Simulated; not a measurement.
# LiGaSi2O6 (C2/c): the host for defect calculations, part 4 of 4

Aim: the runs on the perfect crystal LiGaSi2O6 (C2/c) that a defect calculation needs first.

Plane-wave PAW DFT, PBEsol; relaxation of the host's cell and atoms; PAW set soft_1 (the session's first sound run).

So far. Step 3 (Dielectric tensors of the host): The principal values of the electronic dielectric tensor are 3.12, 3.13 and 3.17. The principal values of the static dielectric tensor are 7.80, 10.33 and 10.46.

## (7) Defect free supercell relaxed from displaced atoms

This step: plane-wave PAW DFT, PBEsol; relaxation of the defect-free supercell from random displacements, a test of the host's stability; PAW set soft_1.

Input file pristine.rattled/input.yaml:

```yaml
crystal:
  lattice:
    - [-1.8169505209, 8.6050356094, 4.965310233]
    - [7.7622397901, 0.0, 4.9305836228]
    - [9.5791903111, 8.6050356094, -0.0347266102]
  atoms:
    - { symbol: Li, position: [0.0037298449, 0.7462701551, 0.2537298449] }
    - { symbol: Li, position: [0.0037298449, 0.7462701551, 0.7537298449] }
    - { symbol: Li, position: [0.5037298449, 0.2462701551, 0.2537298449] }
    - { symbol: Li, position: [0.5037298449, 0.2462701551, 0.7537298449] }
    - { symbol: Li, position: [-0.0037298449, 0.2537298449, 0.2462701551] }
    - { symbol: Li, position: [-0.0037298449, 0.2537298449, 0.7462701551] }
    - { symbol: Li, position: [0.4962701551, 0.7537298449, 0.2462701551] }
    - { symbol: Li, position: [0.4962701551, 0.7537298449, 0.7462701551] }
    - { symbol: Ga, position: [0.3255635324, 0.4244364676, 0.0755635324] }
    - { symbol: Ga, position: [0.3255635324, 0.4244364676, 0.5755635324] }
    - { symbol: Ga, position: [0.8255635324, 0.9244364676, 0.0755635324] }
    - { symbol: Ga, position: [0.8255635324, 0.9244364676, 0.5755635324] }
    - { symbol: Ga, position: [0.1744364676, 0.0755635324, 0.4244364676] }
    - { symbol: Ga, position: [0.1744364676, 0.0755635324, 0.9244364676] }
    - { symbol: Ga, position: [0.6744364676, 0.5755635324, 0.4244364676] }
    - { symbol: Ga, position: [0.6744364676, 0.5755635324, 0.9244364676] }
    - { symbol: Si, position: [0.2774339142, 0.4832787651, 0.3139403746] }
    - { symbol: Si, position: [0.2774339142, 0.4832787651, 0.8139403746] }
    - { symbol: Si, position: [0.7774339142, -0.0167212349, 0.3139403746] }
    - { symbol: Si, position: [0.7774339142, -0.0167212349, 0.8139403746] }
    - { symbol: Si, position: [0.0639403746, 0.6753469461, 0.0274339142] }
    - { symbol: Si, position: [0.0639403746, 0.6753469461, 0.5274339142] }
    - { symbol: Si, position: [0.5639403746, 0.1753469461, 0.0274339142] }
    - { symbol: Si, position: [0.5639403746, 0.1753469461, 0.5274339142] }
    - { symbol: Si, position: [0.2225660858, 1.0167212349, 0.1860596254] }
    - { symbol: Si, position: [0.2225660858, 1.0167212349, 0.6860596254] }
    - { symbol: Si, position: [0.7225660858, 0.5167212349, 0.1860596254] }
    - { symbol: Si, position: [0.7225660858, 0.5167212349, 0.6860596254] }
    - { symbol: Si, position: [0.4360596254, 0.8246530539, 0.4725660858] }
    - { symbol: Si, position: [0.4360596254, 0.8246530539, 0.9725660858] }
    - { symbol: Si, position: [0.9360596254, 0.3246530539, 0.4725660858] }
    - { symbol: Si, position: [0.9360596254, 0.3246530539, 0.9725660858] }
    - { symbol: O, position: [0.307700157, 0.3365661835, 0.2767000313] }
    - { symbol: O, position: [0.307700157, 0.3365661835, 0.7767000313] }
    - { symbol: O, position: [0.807700157, 0.8365661835, 0.2767000313] }
    - { symbol: O, position: [0.807700157, 0.8365661835, 0.7767000313] }
    - { symbol: O, position: [0.0267000313, 0.8290336281, 0.057700157] }
    - { symbol: O, position: [0.0267000313, 0.8290336281, 0.557700157] }
    - { symbol: O, position: [0.5267000313, 0.3290336281, 0.057700157] }
    - { symbol: O, position: [0.5267000313, 0.3290336281, 0.557700157] }
    - { symbol: O, position: [0.192299843, 0.1634338165, 0.2232999687] }
    - { symbol: O, position: [0.192299843, 0.1634338165, 0.7232999687] }
    - { symbol: O, position: [0.692299843, 0.6634338165, 0.2232999687] }
    - { symbol: O, position: [0.692299843, 0.6634338165, 0.7232999687] }
    - { symbol: O, position: [0.4732999687, 0.6709663719, 0.442299843] }
    - { symbol: O, position: [0.4732999687, 0.6709663719, 0.942299843] }
    - { symbol: O, position: [0.9732999687, 0.1709663719, 0.442299843] }
    - { symbol: O, position: [0.9732999687, 0.1709663719, 0.942299843] }
    - { symbol: O, position: [0.363587497, 0.4677451679, 0.3988944244] }
    - { symbol: O, position: [0.363587497, 0.4677451679, 0.8988944244] }
    - { symbol: O, position: [0.863587497, 0.9677451679, 0.3988944244] }
    - { symbol: O, position: [0.863587497, 0.9677451679, 0.8988944244] }
    - { symbol: O, position: [0.1488944244, 0.5197729106, 0.113587497] }
    - { symbol: O, position: [0.1488944244, 0.5197729106, 0.613587497] }
    - { symbol: O, position: [0.6488944244, 0.0197729106, 0.113587497] }
    - { symbol: O, position: [0.6488944244, 0.0197729106, 0.613587497] }
    - { symbol: O, position: [0.136412503, 0.0322548321, 0.1011055756] }
    - { symbol: O, position: [0.136412503, 0.0322548321, 0.6011055756] }
    - { symbol: O, position: [0.636412503, 0.5322548321, 0.1011055756] }
    - { symbol: O, position: [0.636412503, 0.5322548321, 0.6011055756] }
    - { symbol: O, position: [0.3511055756, 0.9802270894, 0.386412503] }
    - { symbol: O, position: [0.3511055756, 0.9802270894, 0.886412503] }
    - { symbol: O, position: [0.8511055756, 0.4802270894, 0.386412503] }
    - { symbol: O, position: [0.8511055756, 0.4802270894, 0.886412503] }
    - { symbol: O, position: [0.0958156427, 0.4491357708, 0.4087418993] }
    - { symbol: O, position: [0.0958156427, 0.4491357708, 0.9087418993] }
    - { symbol: O, position: [0.5958156427, 0.9491357708, 0.4087418993] }
    - { symbol: O, position: [0.5958156427, 0.9491357708, 0.9087418993] }
    - { symbol: O, position: [0.1587418993, 0.7963066872, 0.3458156427] }
    - { symbol: O, position: [0.1587418993, 0.7963066872, 0.8458156427] }
    - { symbol: O, position: [0.6587418993, 0.2963066872, 0.3458156427] }
    - { symbol: O, position: [0.6587418993, 0.2963066872, 0.8458156427] }
    - { symbol: O, position: [0.4041843573, 0.0508642292, 0.0912581007] }
    - { symbol: O, position: [0.4041843573, 0.0508642292, 0.5912581007] }
    - { symbol: O, position: [0.9041843573, 0.5508642292, 0.0912581007] }
    - { symbol: O, position: [0.9041843573, 0.5508642292, 0.5912581007] }
    - { symbol: O, position: [0.3412581007, 0.7036933128, 0.1541843573] }
    - { symbol: O, position: [0.3412581007, 0.7036933128, 0.6541843573] }
    - { symbol: O, position: [0.8412581007, 0.2036933128, 0.1541843573] }
    - { symbol: O, position: [0.8412581007, 0.2036933128, 0.6541843573] }
basis:
  ecutwfc: 420
  xc_grid: 2
hamiltonian:
  xc: pbesol
  pseudopotentials: { kind: paw, paw: { folder: soft_1 }, xc_functional: pbe }
kpoints:
  mp_grid: { grid: [1, 1, 1], shift: [0.25, 0.25, 0.25] }
scf:
  occupations: { method: fermi_dirac, width: 0.01 }
  max_iter: 80
output:
  forces: true
relax:
  f_tol: 0.01
  max_steps: 120
  random_displacement: { amplitude: 0.08, seed: 9410 }
checkpoint:
  write: "../pristine.rattled.run"
  compress: false
  write_wavefunctions: false
  write_every: 100000
```

Started as:

```console
$ dft run input.yaml --threads 4 --pin off --max-ram 7536MiB --backend cpu --events-out ev --progress --plain --runs-dir out
```

Numbers of over 12 decimals in the logs are rounded to 6 here.

What it wrote:

```text
[...]
Crystal: 80 atoms, lattice volume = 817.488 Å³
Basis set: ecut = 420 eV, 15987 PW (Γ), exchange–correlation on 144×128×180 points (8 copies of the dense FFT grid, shifted against one another)
Bands: 320, of which v1, the nominal top of the filled ones, is band 240 counted from 1 (239 counted from 0)
Symmetry: 1 space group operations
k-points: 1
[...]
SCF iter   1: F=—  HF=-68543.312071 eV  |F-HF|=—  |Δ(HF+E_count)|=         —  Δρ=1.24e-1  dr2=1.04e2  ethr=3.10e-3  ⟨swp⟩=6.0  Hψ=1395  notcnv=0  defer=10
[...]
SCF iter  10: F=-68509.029160 eV  HF=-68509.029160 eV  |F-HF|=1.63e-8  |Δ(HF+E_count)|=   1.32e-6  Δρ=5.91e-6  dr2=2.88e-7  ethr=3.37e-10  ⟨swp⟩=4.0  Hψ=849  notcnv=0
SCF 1 converged in 10 iterations: F = -68509.029160 eV  dr2 = 2.88e-7
[...]
relax step   1: F+E_penalty+E_count = -68509.02915962 eV  Δ(F+E_penalty+E_count) = +0.000e0 eV  max|allowed force component| = 6.805e0 eV/Å  Δτ_max = 0.0000 Å  (10 SCF iters, dr2 threshold 2.50e-6 eV, accepted)
[...]
relax step   2: F+E_penalty+E_count = -68512.92026111 eV  Δ(F+E_penalty+E_count) = -3.891e0 eV  max|allowed force component| = 4.076e0 eV/Å  Δτ_max = 0.0700 Å  (6 SCF iters, dr2 threshold 1.00e-4 eV, accepted)
relax step   3: F+E_penalty+E_count = -68515.10780593 eV  Δ(F+E_penalty+E_count) = -2.188e0 eV  max|allowed force component| = 4.280e-1 eV/Å  Δτ_max = 0.2000 Å  (7 SCF iters, dr2 threshold 1.00e-4 eV, accepted)
relax step   4: F+E_penalty+E_count = -68515.31383251 eV  Δ(F+E_penalty+E_count) = -2.060e-1 eV  max|allowed force component| = 1.043e-1 eV/Å  Δτ_max = 0.2000 Å  (7 SCF iters, dr2 threshold 1.14e-5 eV, accepted)
relax step   5: F+E_penalty+E_count = -68515.33697541 eV  Δ(F+E_penalty+E_count) = -2.314e-2 eV  max|allowed force component| = 8.112e-2 eV/Å  Δτ_max = 0.1168 Å  (8 SCF iters, dr2 threshold 6.80e-7 eV, accepted)
relax step   6: F+E_penalty+E_count = -68515.35204219 eV  Δ(F+E_penalty+E_count) = -1.507e-2 eV  max|allowed force component| = 6.149e-2 eV/Å  Δτ_max = 0.0346 Å  (7 SCF iters, dr2 threshold 4.11e-7 eV, accepted)
relax step   7: F+E_penalty+E_count = -68515.38636501 eV  Δ(F+E_penalty+E_count) = -3.432e-2 eV  max|allowed force component| = 9.171e-2 eV/Å  Δτ_max = 0.1171 Å  (7 SCF iters, dr2 threshold 2.17e-6 eV, accepted)
relax step   8: F+E_penalty+E_count = -68515.39389488 eV  Δ(F+E_penalty+E_count) = -7.530e-3 eV  max|allowed force component| = 5.319e-2 eV/Å  Δτ_max = 0.0296 Å  (6 SCF iters, dr2 threshold 4.83e-6 eV, accepted)
relax step   9: F+E_penalty+E_count = -68515.39485688 eV  Δ(F+E_penalty+E_count) = -9.620e-4 eV  max|allowed force component| = 3.659e-3 eV/Å  Δτ_max = 0.0057 Å  (6 SCF iters, dr2 threshold 9.52e-7 eV, accepted)
[...]
SCF iter   2: F=-68515.394857 eV  HF=-68515.394857 eV  |F-HF|=4.85e-9  |Δ(HF+E_count)|=   7.66e-5  Δρ=1.88e-6  dr2=3.19e-8  ethr=2.08e-11  ⟨swp⟩=3.0  Hψ=1059  notcnv=0
SCF 10 converged in 2 iterations: F = -68515.394857 eV  dr2 = 3.19e-8
relax step  10: F+E_penalty+E_count = -68515.39485694 eV  Δ(F+E_penalty+E_count) = -6.173e-8 eV  max|allowed force component| = 3.675e-3 eV/Å  Δτ_max = 0.0000 Å  (2 SCF iters, accepted)
SCF converged after 2 iterations
Free energy (F): -68515.394857 eV
[...]
Internal energy: -68515.394857 eV  (E = F + TS)
E sigma→0 (E₀):  -68515.394857 eV
Fermi energy:    7.635380 eV
[...]
--- Forces (eV/Å), atoms counted from 1 ---
  atom   1  Li     0.00103650     0.00075737     0.00000680
  atom   2  Li    -0.00079932     0.00037838    -0.00021074
  atom   3  Li    -0.00041719     0.00037594    -0.00055573
  atom   4  Li     0.00131360     0.00021069     0.00037653
  atom   5  Li    -0.00068192    -0.00059287    -0.00094423
  atom   6  Li     0.00026477    -0.00099608     0.00059603
  atom   7  Li     0.00040707    -0.00070607     0.00035882
  atom   8  Li    -0.00107073    -0.00045711    -0.00070196
  atom   9  Ga    -0.00132734    -0.00108414    -0.00151605
  atom  10  Ga     0.00197089    -0.00092020     0.00244731
  atom  11  Ga     0.00201308    -0.00049530     0.00134424
  atom  12  Ga    -0.00181125    -0.00174643    -0.00080534
  atom  13  Ga    -0.00117910     0.00152846    -0.00219692
  atom  14  Ga     0.00110520     0.00145037     0.00251935
  atom  15  Ga     0.00091961     0.00194031     0.00163262
  atom  16  Ga    -0.00097841     0.00150036    -0.00201320
  atom  17  Si     0.00254439     0.00273589    -0.00367551
  atom  18  Si    -0.00154337     0.00083970    -0.00015403
  atom  19  Si    -0.00124178     0.00222188    -0.00190337
  atom  20  Si     0.00099609     0.00186419    -0.00156204
  atom  21  Si    -0.00009381     0.00240851     0.00106580
  atom  22  Si     0.00217535     0.00027482    -0.00061064
  atom  23  Si     0.00102419     0.00008820    -0.00048855
  atom  24  Si     0.00143099     0.00177413    -0.00007480
  atom  25  Si     0.00267058    -0.00085576     0.00023338
  atom  26  Si    -0.00104480    -0.00255709     0.00211513
  atom  27  Si     0.00002345    -0.00169178     0.00207994
  atom  28  Si     0.00129429    -0.00205785     0.00170992
  atom  29  Si    -0.00230517    -0.00064234    -0.00017421
  atom  30  Si    -0.00184878    -0.00154793    -0.00157807
  atom  31  Si    -0.00122188    -0.00143814     0.00140396
  atom  32  Si    -0.00295435     0.00015325     0.00049670
  atom  33  O      0.00108891     0.00067252     0.00040461
  atom  34  O      0.00156708     0.00015379    -0.00081615
  atom  35  O      0.00152302    -0.00019258    -0.00026718
  atom  36  O      0.00198762     0.00128103    -0.00123631
  atom  37  O     -0.00136709     0.00079553    -0.00137013
  atom  38  O     -0.00054334    -0.00030202     0.00025829
  atom  39  O     -0.00085843     0.00018271     0.00099347
  atom  40  O     -0.00133729     0.00069989    -0.00145852
[...]
atom  69  O     -0.00192450     0.00132865    -0.00054607
  atom  70  O      0.00035655    -0.00030199    -0.00150712
  atom  71  O     -0.00017504    -0.00060741    -0.00091418
  atom  72  O     -0.00254584     0.00178744    -0.00141859
  atom  73  O     -0.00243706    -0.00110826     0.00024181
  atom  74  O      0.00089664     0.00026529    -0.00068458
  atom  75  O      0.00096435     0.00047199    -0.00090266
  atom  76  O     -0.00170064    -0.00090696    -0.00058437
  atom  77  O     -0.00129740     0.00040691     0.00167619
  atom  78  O      0.00278817    -0.00101352     0.00044262
  atom  79  O      0.00305816    -0.00173815     0.00116727
  atom  80  O     -0.00066136     0.00083739     0.00032401
  max |Σ_I F_I| component: 1.33e-5 eV/Å
--- Relaxed structure (10 steps of the walk, 10 accepted, 0 SCFs on fresh bases) ---
  F+E_penalty+E_count = -68515.39485694 eV   max|allowed force component| = 3.675e-3 eV/Å
  atoms:
    - { symbol: Li, position: [-0.002630, 0.737438, 0.258939] }
    - { symbol: Li, position: [0.010719, 0.755028, 0.745581] }
    - { symbol: Li, position: [0.510716, 0.255026, 0.245577] }
    - { symbol: Li, position: [0.497382, 0.237425, 0.758931] }
    - { symbol: Li, position: [0.004036, 0.261915, 0.239155] }
    - { symbol: Li, position: [-0.009374, 0.244314, 0.752576] }
    - { symbol: Li, position: [0.490621, 0.744319, 0.252573] }
    - { symbol: Li, position: [0.503995, 0.761946, 0.739152] }
    - { symbol: Ga, position: [0.333445, 0.432013, 0.066419] }
    - { symbol: Ga, position: [0.317958, 0.417170, 0.581903] }
    - { symbol: Ga, position: [0.817965, 0.917172, 0.081897] }
    - { symbol: Ga, position: [0.833441, 0.932007, 0.566433] }
    - { symbol: Ga, position: [0.183370, 0.082182, 0.416242] }
    - { symbol: Ga, position: [0.167916, 0.067328, 0.931679] }
    - { symbol: Ga, position: [0.667923, 0.567336, 0.431672] }
    - { symbol: Ga, position: [0.683369, 0.582189, 0.916222] }
    - { symbol: Si, position: [0.282878, 0.489326, 0.307319] }
    - { symbol: Si, position: [0.270437, 0.478391, 0.819181] }
    - { symbol: Si, position: [0.770441, -0.021602, 0.319181] }
    - { symbol: Si, position: [0.782879, -0.010681, 0.807324] }
    - { symbol: Si, position: [0.058941, 0.669554, 0.031213] }
    - { symbol: Si, position: [0.070838, 0.681040, 0.518815] }
    - { symbol: Si, position: [0.570834, 0.181034, 0.018828] }
    - { symbol: Si, position: [0.558953, 0.169574, 0.531189] }
    - { symbol: Si, position: [0.230918, 1.020960, 0.178914] }
    - { symbol: Si, position: [0.218476, 1.010016, 0.690817] }
    - { symbol: Si, position: [0.718468, 0.510035, 0.190794] }
    - { symbol: Si, position: [0.730911, 0.520956, 0.678925] }
    - { symbol: Si, position: [0.430504, 0.818320, 0.479293] }
    - { symbol: Si, position: [0.442411, 0.829794, 0.966915] }
    - { symbol: Si, position: [0.942407, 0.329779, 0.466925] }
    - { symbol: Si, position: [0.930500, 0.318319, 0.979292] }
    - { symbol: O, position: [0.314132, 0.344725, 0.268073] }
    - { symbol: O, position: [0.300243, 0.329867, 0.783271] }
    - { symbol: O, position: [0.800240, 0.829863, 0.283280] }
    - { symbol: O, position: [0.814145, 0.844747, 0.768048] }
    - { symbol: O, position: [0.019882, 0.822293, 0.062322] }
    - { symbol: O, position: [0.035070, 0.835675, 0.548584] }
    - { symbol: O, position: [0.535053, 0.335668, 0.048597] }
    - { symbol: O, position: [0.519891, 0.322307, 0.562305] }
    - { symbol: O, position: [0.201132, 0.169496, 0.214808] }
    - { symbol: O, position: [0.187202, 0.154594, 0.730089] }
    - { symbol: O, position: [0.687198, 0.654595, 0.230086] }
    - { symbol: O, position: [0.701111, 0.669494, 0.714820] }
    - { symbol: O, position: [0.466257, 0.663679, 0.449534] }
    - { symbol: O, position: [0.481488, 0.677061, 0.935793] }
    - { symbol: O, position: [0.981491, 0.177049, 0.435805] }
    - { symbol: O, position: [0.966263, 0.163672, 0.949537] }
    - { symbol: O, position: [0.355730, 0.456601, 0.407073] }
    - { symbol: O, position: [0.369819, 0.485534, 0.885918] }
    - { symbol: O, position: [0.869813, 0.985530, 0.385932] }
    - { symbol: O, position: [0.855744, 0.956589, 0.907069] }
    - { symbol: O, position: [0.158378, 0.529355, 0.104367] }
    - { symbol: O, position: [0.137377, 0.507643, 0.618356] }
    - { symbol: O, position: [0.637384, 0.007635, 0.118353] }
    - { symbol: O, position: [0.658383, 0.029380, 0.604355] }
    - { symbol: O, position: [0.131555, 0.013856, 0.112148] }
    - { symbol: O, position: [0.145575, 0.042709, 0.591111] }
    - { symbol: O, position: [0.645578, 0.542758, 0.091071] }
    - { symbol: O, position: [0.631558, 0.513830, 0.612158] }
    - { symbol: O, position: [0.363934, 0.991702, 0.379784] }
    - { symbol: O, position: [0.343000, 0.969995, 0.893724] }
    - { symbol: O, position: [0.843013, 0.470000, 0.393722] }
    - { symbol: O, position: [0.863935, 0.491700, 0.879778] }
    - { symbol: O, position: [0.101166, 0.475466, 0.382960] }
    - { symbol: O, position: [0.090880, 0.416725, 0.937350] }
    - { symbol: O, position: [0.590881, 0.916732, 0.437349] }
    - { symbol: O, position: [0.601169, 0.975469, 0.882963] }
    - { symbol: O, position: [0.189012, 0.804112, 0.339266] }
    - { symbol: O, position: [0.134672, 0.789503, 0.849515] }
    - { symbol: O, position: [0.634650, 0.289518, 0.349496] }
    - { symbol: O, position: [0.689015, 0.304123, 0.839278] }
    - { symbol: O, position: [0.410472, 0.082615, 0.060754] }
    - { symbol: O, position: [0.400189, 0.023894, 0.615152] }
    - { symbol: O, position: [0.900179, 0.523902, 0.115140] }
    - { symbol: O, position: [0.910466, 0.582635, 0.560746] }
    - { symbol: O, position: [0.366683, 0.709843, 0.148617] }
    - { symbol: O, position: [0.312323, 0.695239, 0.658839] }
    - { symbol: O, position: [0.812326, 0.195235, 0.158839] }
    - { symbol: O, position: [0.866689, 0.209842, 0.648621] }
```

Elapsed: 2 min, on 4 threads of Arm Neoverse V1, shared host; peak memory 1.7 GiB; 7.4 min of CPU time.

Step by step:

| step | energy less that of the first step (eV) | largest force component (eV/Å) |
| --- | --- | --- |
| 1 | 0.0000 | 6.8052 |
| 2 | -3.8911 | 4.0755 |
| 3 | -6.0786 | 0.4280 |
| 4 | -6.2847 | 0.1043 |
| 5 | -6.3078 | 0.0811 |
| 6 | -6.3229 | 0.0615 |
| 7 | -6.3572 | 0.0917 |
| 8 | -6.3647 | 0.0532 |
| 9 | -6.3657 | 0.0037 |
| 10 | -6.3657 | 0.0037 |

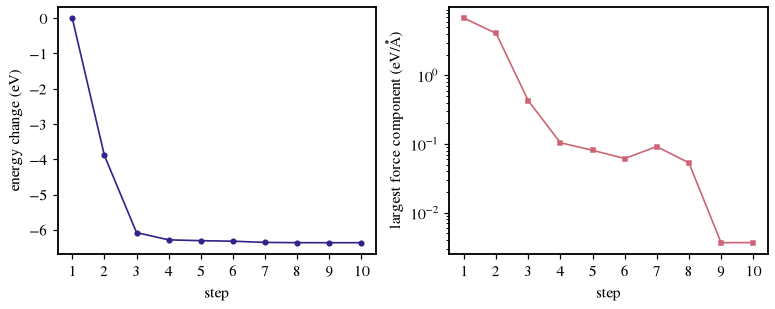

Energy and largest force along the relaxation.

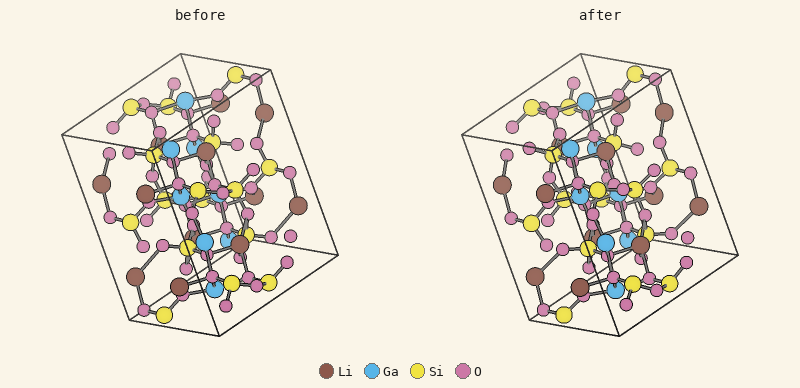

Before and after, at one scale. Bonds to atoms that aren't drawn are left out.

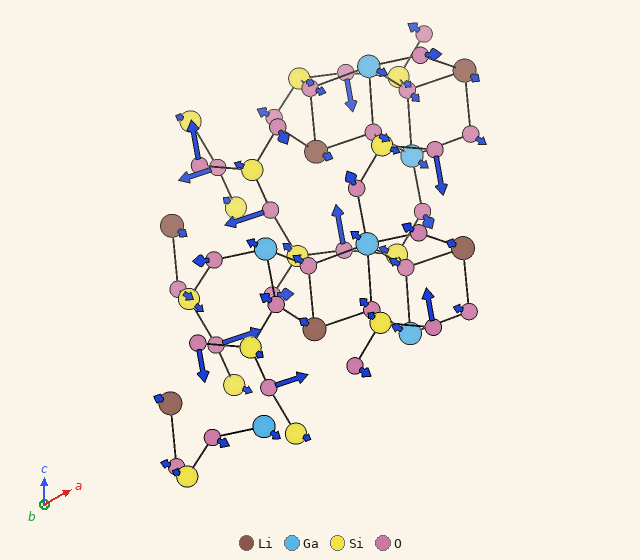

Displacements in the relaxation from the typed sites, exaggerated, the mean shift taken out; the longest in the cell stands for 0.28 Å. Drawn is a slice 4 Å thick, seen at a slant to the ac plane.

The atoms that moved most (Å, from the sites as typed, ahead of the random displacement, the mean shift of all atoms taken out):

| atom | dx | dy | dz | length |
| --- | --- | --- | --- | --- |
| O78 | 0.044 | -0.207 | -0.187 | 0.282 |
| O79 | 0.044 | -0.207 | -0.187 | 0.282 |
| O72 | -0.044 | 0.207 | 0.187 | 0.282 |
| O69 | -0.044 | 0.206 | 0.187 | 0.282 |
| O76 | -0.044 | -0.206 | 0.187 | 0.282 |
| O73 | -0.044 | -0.206 | 0.187 | 0.282 |
| O66 | 0.044 | 0.206 | -0.187 | 0.282 |
| O67 | 0.044 | 0.206 | -0.187 | 0.282 |

The relaxation ends 80 meV an atom lower than the displaced start, with a largest force component of 0.0037 eV/Å.

## (8) What came out

```
primitive cell vectors, lengths                                      : 6.438, 6.438, 5.287 Å
electronic dielectric constant                                       : principal values (3.12, 3.13, 3.17)
static dielectric constant                                           : principal values (7.80, 10.33, 10.46)
gap on the k-mesh of the response run (PBEsol)                       : 4.49 eV
supercell relaxed in its symmetry less the displaced and relaxed one : 0.068 eV
energy an atom at one point at (¼, ¼, ¼) less that on the dense mesh : 0.000 eV
```

Step 7: The energy fell by 6.366 eV from the randomly displaced start; against the sites as typed, O78 ends farthest off, by 0.28 Å, once the mean shift is taken out. The symmetric structure is not the lowest in this supercell: displaced atoms fall into a lower one. The k-mesh can miss the band edges, so this gap is an upper bound at this level. All at zero temperature.

[Logs are printed without paths, hosts, clocks, repeated set-up lines and the standing remarks that a program may print on its own settings, such as how far it seeks lower states.]

[Hosts, paths, dates, database ids (printed as entryN), source tags and the programs' standing remarks are cut or masked in the printed files.]

[Runs of the host that timed out are not shown.]

[For some hosts the program warned that the k-mesh of the response run may be too coarse for force constants and the static dielectric constant; such warnings are not always shown.]
